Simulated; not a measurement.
**Single-point calculation, with input and output: In2O3**

System: In2O3 (R-3c, 10 atoms in the cell).
Method: DFT PBE, scalar-relativistic, plane waves, PAW, no spin polarisation.

The structure derives from a Materials Project entry. Figures and captions count atoms from 1; the log counts them from 0 in places.

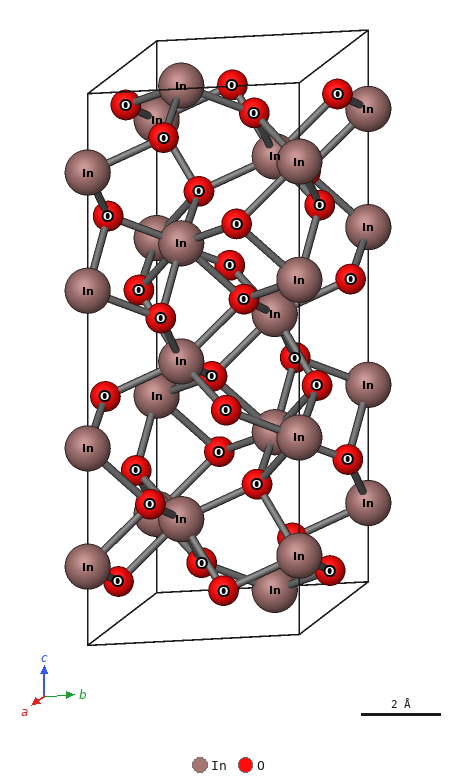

*The structure as given in the input (ball-and-stick view of the cell 3 times as large as that of the calculation, set on its symmetry axes, seen slightly off an axis).*

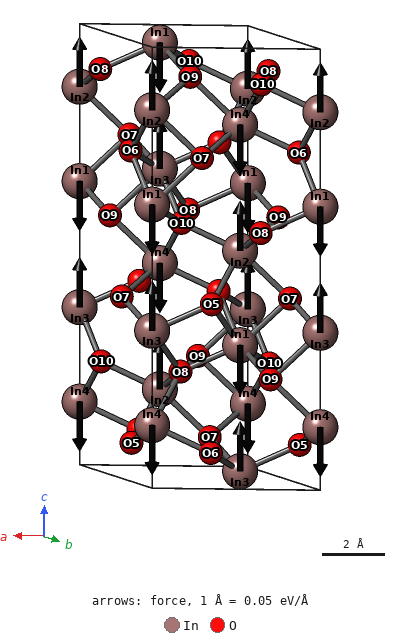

*Forces on the atoms as black arrows (ball-and-stick view of the cell 3 times as large as that of the calculation, set on its symmetry axes, seen at an oblique angle; atoms are numbered from 1 in the order of the input).*

The largest act on all 4 In atoms (0.08 eV/Å). The geometry is not a stationary point of this energy.

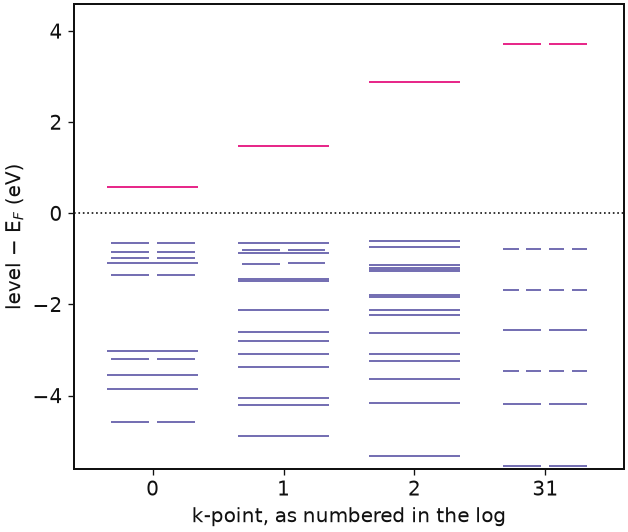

*Kohn–Sham levels near the Fermi level (dotted) at the few k-points that the log prints; levels within 0.02 eV of each other stand side by side.*

Among these points the highest filled and lowest empty levels are 1.19 eV apart, which is the gap on the mesh.

The input and output of the run follow.

## Input
```yaml
crystal:
  lattice:
    - [2.7581043173, 1.59239227, 4.8636867567]
    - [-2.7581043173, 1.59239227, 4.8636867567]
    - [0.0, -3.18478454, 4.8636867567]
  atoms:
    - { symbol: In, position: [0.642884, 0.642884, 0.642884] }
    - { symbol: In, position: [0.857116, 0.857116, 0.857116] }
    - { symbol: In, position: [0.357116, 0.357116, 0.357116] }
    - { symbol: In, position: [0.142884, 0.142884, 0.142884] }
    - { symbol: O, position: [0.0464953, 0.75, 0.4535047] }
    - { symbol: O, position: [0.75, 0.4535047, 0.0464953] }
    - { symbol: O, position: [0.4535047, 0.0464953, 0.75] }
    - { symbol: O, position: [0.9535047, 0.25, 0.5464953] }
    - { symbol: O, position: [0.5464953, 0.9535047, 0.25] }
    - { symbol: O, position: [0.25, 0.5464953, 0.9535047] }
basis:
  ecutwfc: 420
kpoints:
  mp_grid: { grid: [6, 6, 6] }
hamiltonian:
  xc: pbe
scf:
  occupations: { method: gaussian, width: 0.1 }
output:
  forces: true
  stress: true
  eigenvalues: true
```

Launched with:
```bash
dft run input.yaml --threads 8 --pin off --max-ram 16384MiB --backend cpu --events-out ev --progress --plain --runs-dir out
```

## The program's output
```
Engine: dft, aarch64-unknown-linux-gnu
Pseudopotentials: kind: paw
Pseudopotential: In, paw, valence charge 13, recommended cutoff 420 eV (normal), In.paw
Pseudopotential: O, paw, valence charge 6, recommended cutoff 420 eV (normal), O.paw
Functional definition: PBE
  parameter kappa = 0.804
  parameter beta = 0.06672455060314922
  exchange = pbe_x(kappa = kappa, mu = beta*pi^2/3)
  correlation = pbe_c(beta = beta)
Crystal: 10 atoms, lattice volume = 128.167 Å³
Basis set: ecut = 420 eV, 2519 PW (Γ), exchange–correlation on 80×80×80 points (8 copies of the dense FFT grid, shifted against one another)
Bands: 54, of which v1, the nominal top of the filled ones, is band 44 counted from 1 (43 counted from 0)
Symmetry: 12 space group operations
Space group: R-3c (ITA 167), of the structure as read, at distance tolerance 5.0e-5 Å
k-points: 32 of 216
Non-local potential: In, projectors of the file, l = 0: 2, l = 1: 2, l = 2: 2, l = 3: 2
Non-local potential: O, projectors of the file, l = 0: 2, l = 1: 2, l = 2: 1
PAW form: soft (Blöchl's): semilocal exchange-correlation on the pseudo side does not see the compensation charge
PAW one-centre angular grid: In, 590 points (default); XC on 64 Gauss nodes
PAW one-centre angular grid: O, 110 points (default); XC on 64 Gauss nodes
Initial density: superposition of atomic densities (neutral atoms: chi_scale 0, normalization atom), corrected by the library's trained network
Initial wavefunctions: pseudopotential atomic-orbital guess
Functional: x = pbe(κ = 0.804, μ = 0.2195149727645171), c = pbe(β = 0.06672455060314922)
SCF iter   1: F=—  HF=-25796.386572 eV  |F-HF|=—  |Δ(HF+E_count)|=         —  Δρ=9.89e-4  dr2=5.02e-4  ethr=1.77e-3  ⟨swp⟩=5.9  Hψ=6795  notcnv=0  defer=35
preconditioner: auto → Resta (q_TF=auto, 2.563 Å⁻¹)  ε∞=4.6  [insulator: Δε(μ)=1.184 eV  Ē_g=16.263 eV  σ=0.100 eV  W_gap=1.00  n_scr=32 (ndim 8)  ℏωp=30.8 eV  f_vac=0.023  D(μ)=0.00/eV (n_scr^D=0)  ε∞_Penn≈4.6]
SCF iter   2: F=—  HF=-25796.387178 eV  |F-HF|=—  |Δ(HF+E_count)|=   6.06e-4  Δρ=5.20e-4  dr2=9.43e-5  ethr=5.71e-7  ⟨swp⟩=2.4  Hψ=3546  notcnv=0  defer=43
SCF iter   3: F=—  HF=-25796.387523 eV  |F-HF|=—  |Δ(HF+E_count)|=   3.45e-4  Δρ=2.21e-4  dr2=2.67e-5  ethr=1.07e-7  ⟨swp⟩=2.0  Hψ=2151  notcnv=0  defer=8
automatic band count: iteration 3 solves 52 bands in place of 54: the levels show a gap, and the empty bands left out lie too high to hold charge; the band table lists the bands solved (type scf.n_extra_bands for more)
SCF iter   4: F=—  HF=-25796.387591 eV  |F-HF|=—  |Δ(HF+E_count)|=   6.81e-5  Δρ=3.24e-5  dr2=1.52e-6  ethr=3.03e-8  ⟨swp⟩=2.4  Hψ=2983  notcnv=0  defer=8
SCF iter   5: F=—  HF=-25796.387592 eV  |F-HF|=—  |Δ(HF+E_count)|=   1.20e-6  Δρ=9.33e-6  dr2=1.15e-7  ethr=1.73e-9  ⟨swp⟩=3.0  Hψ=3416  notcnv=0  defer=8
SCF iter   6: F=-25796.387592 eV  HF=-25796.387592 eV  |F-HF|=1.61e-8  |Δ(HF+E_count)|=   1.01e-7  Δρ=3.21e-6  dr2=1.21e-8  ethr=1.14e-10  ⟨swp⟩=8.0  Hψ=6538  notcnv=0
SCF 1 converged in 6 iterations: F = -25796.387592 eV  dr2 = 1.21e-8
  greatest PAW one-centre occupation: 0.990 electrons in one spin orbital (limit 2), on the In atom at site 3 (counted from 0), in its partial waves of l = 2
SCF converged after 6 iterations
Free energy (F): -25796.387592 eV
Harris-Foulkes:  -25796.387592 eV  (|F-HF|=1.61e-8)
Internal energy: -25796.387592 eV  (E = F + TS)
E sigma→0 (E₀):  -25796.387592 eV
Fermi energy:    9.357069 eV
--- Per-component energies (eV) ---
  E_band       = 20.649712
  E_kinetic    = 2033.405731
  E_local      = -5922.168510  (includes V_loc(G=0)·N_el)
  E_nonlocal   = 1774.356394
  E_hartree    = 2277.715879
  E_xc         = -1297.965902
  E_vxc        = -956.186029  (∫ρ·V_xc dr)
  E_paw        = -17592.588094  (= ΣΔE_a)
  E_vpaw       = -1464.204478  (= ΣTr[D̂ρ^β])
  E_aug_tail   = 0.014433  (compensation charges beyond the density's cutoff)
  E_ewald      = -7069.157523
  E_smearing   = -0.000000  (= −TS)
  E_closure    = -0.000000  (closes the sum)
  Σ components = -25796.387592   (vs F -25796.387592, Δ=0.00e0)
--- Forces (eV/Å), atoms counted from 1 ---
  atom   1  In     0.00000000     0.00000000    -0.08328685
  atom   2  In     0.00000000    -0.00000000     0.08328685
  atom   3  In    -0.00000000    -0.00000000     0.08328685
  atom   4  In    -0.00000000     0.00000000    -0.08328685
  atom   5  O      0.00337304     0.00584228     0.00000000
  atom   6  O      0.00337304    -0.00584228    -0.00000000
  atom   7  O     -0.00674608     0.00000000     0.00000000
  atom   8  O     -0.00337304    -0.00584228    -0.00000000
  atom   9  O      0.00674608     0.00000000     0.00000000
  atom  10  O     -0.00337304     0.00584228     0.00000000
  max |Σ_I F_I| component: 1.36e-17 eV/Å
--- Stress (GPa, compression-positive) ---
        5.647567       0.000000       0.000000
        0.000000       5.647567      -0.000000
        0.000000      -0.000000       5.045129
  P = ⅓ Tr σ = 5.4468 GPa (54.468 kbar)
--- Band table (eV; the first three rows and the last of 32) ---
  k-point 0: bands = ["-8.7907", "-7.9307", "-7.9307", "-7.7176", "-7.7176", "-7.6326", "-3.5772", "-3.5772", "-3.4351", "-3.4289", "-3.4289", "-3.3019", "-3.2777", "-3.2777", "-3.2380", "-3.2380", "-3.1871", "-3.1871", "-3.0840", "-3.0747", "-3.0747", "-3.0621", "-2.7812", "-2.7812", "-2.0873", "-2.0873", "3.1554", "3.5248", "4.7845", "4.7845", "5.4940", "5.8019", "6.1558", "6.1558", "6.3354", "7.9993", "7.9993", "8.2655", "8.3784", "8.3784", "8.4979", "8.4979", "8.7028", "8.7028", "9.9417", "14.2470", "14.9082", "15.9613", "17.8818", "17.8818", "17.9339", "18.2704"]
  k-point 1: bands = ["-8.7159", "-7.9215", "-7.9160", "-7.7842", "-7.7340", "-7.6588", "-3.5607", "-3.5479", "-3.4570", "-3.4353", "-3.4082", "-3.3184", "-3.2674", "-3.2646", "-3.2557", "-3.2404", "-3.1981", "-3.1843", "-3.0964", "-3.0721", "-3.0703", "-2.9977", "-2.8077", "-2.7663", "-2.1995", "-2.1245", "3.2730", "3.5154", "4.4589", "5.1486", "5.3031", "5.9829", "6.2749", "6.5463", "6.7608", "7.2309", "7.8790", "7.9185", "8.2538", "8.2672", "8.4808", "8.5486", "8.5606", "8.6986", "10.8289", "14.5427", "14.7704", "15.6818", "16.8816", "17.4967", "18.2552", "18.3332"]
  k-point 2: bands = ["-8.5128", "-7.9760", "-7.8879", "-7.8724", "-7.7781", "-7.7230", "-3.5391", "-3.5032", "-3.4485", "-3.4259", "-3.3837", "-3.3382", "-3.3040", "-3.2840", "-3.2485", "-3.2412", "-3.1893", "-3.1664", "-3.1333", "-3.0724", "-3.0655", "-2.9170", "-2.7806", "-2.7214", "-2.4228", "-2.2568", "3.5303", "3.7518", "4.0208", "5.1836", "5.7210", "6.1104", "6.2776", "6.7377", "7.1202", "7.2405", "7.5225", "7.5726", "8.0961", "8.1275", "8.1528", "8.2278", "8.6190", "8.7520", "12.2468", "14.5479", "14.6769", "14.9760", "16.5544", "17.1317", "18.0201", "18.7158"]
  k-point 31: bands = ["-8.2471", "-8.2471", "-7.8268", "-7.8268", "-7.8268", "-7.8268", "-3.4820", "-3.4820", "-3.4629", "-3.4629", "-3.4629", "-3.4629", "-3.3009", "-3.3009", "-3.3009", "-3.3009", "-3.0888", "-3.0888", "-3.0888", "-3.0888", "-2.9771", "-2.9771", "-2.5176", "-2.5176", "-2.5176", "-2.5176", "3.8146", "3.8146", "5.1646", "5.1646", "5.8847", "5.8847", "5.8847", "5.8847", "6.7945", "6.7945", "7.6758", "7.6758", "7.6758", "7.6758", "8.5647", "8.5647", "8.5647", "8.5647", "13.0768", "13.0768", "15.8100", "15.8100", "17.0287", "17.0287", "18.4509", "18.4509"]
```

## Results in brief

- outcome: converged
- space group (tolerance 0.01 Å): R-3c (167)
- electrons treated: 88
- free energy: −25796.3876 eV
- Fermi energy: 9.357 eV
- gap on the k-point mesh: 1.19 eV
- pressure: 5.45 GPa
- largest force (length of the vector): 0.083 eV/Å
- hardware: 8 threads of Arm Neoverse V2, 24 GiB of memory available, shared host
- wall time: 1.5 s (CPU time 11 s)
- peak memory: 0.71 GiB

## Notes

The cell is under a pressure of 5.4 GPa at this level, so it is not at its equilibrium volume.
